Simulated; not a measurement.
# RbScS₂: from ε₂ to the dielectric constant ε∞

RbScS₂ in the trigonal space group R3̄m; a = 3.830 Å and c = 22.656 Å. The program computed the response with PBE, for independent particles, on a mesh of 8 × 8 × 8 k-points, with Gaussian lines of 0.25 eV full width. The field points along the optic axis.

All transitions between bands add to the electrons' share of the dielectric constant, ε∞, each weighted by the inverse of its energy.

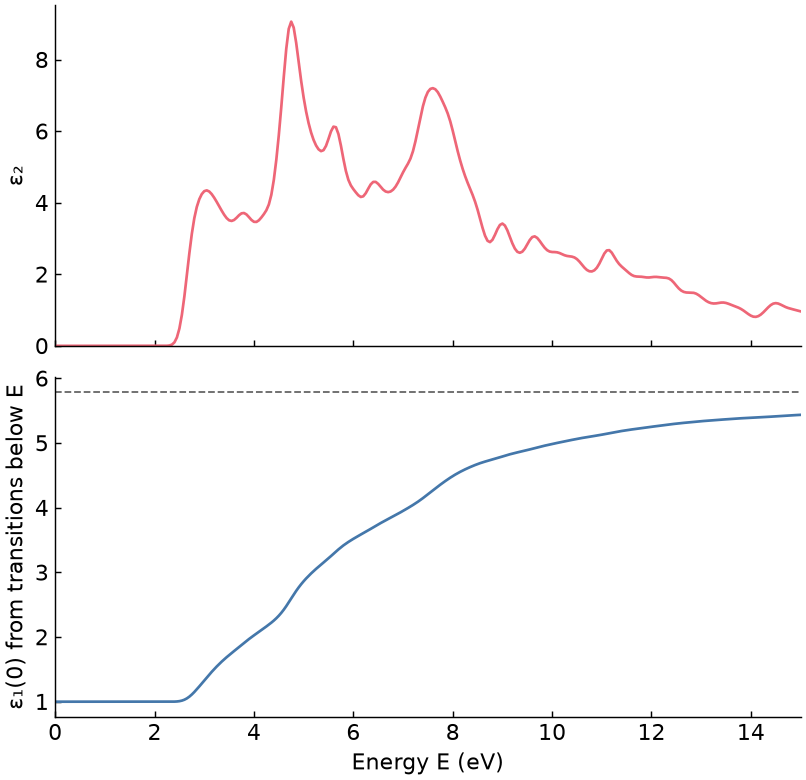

The lower curve adds up the transitions by ε₁(0) = 1 + (2/π) ∫ ε₂(E)/E dE, from zero to the energy on the axis. The dashed line marks where the run's own curve of ε₁ starts, 5.79. Half of what exceeds 1 is reached at 5.8 eV; transitions above 8 eV add 1.30. The integral ends at 5.44, so a small part comes from transitions beyond the plot. Weighted with E instead of 1/E, the same integral counts electrons: up to 15 eV it comes to 13.9 electrons for each RbScS₂.

Without local fields ε∞ as a rule comes out larger than with them. Excitons are missing, so measured absorption is stronger near its onset. PBE as a rule gives too small a gap, and with it too large a dielectric constant.

Run time: 39 s on 4 threads of Arm Neoverse V2, shared host (SCF and optical response, PBE, RbScS2, 4 atoms, k-mesh 7×7×7, cutoff 420 eV, dense mesh 8×8×8).
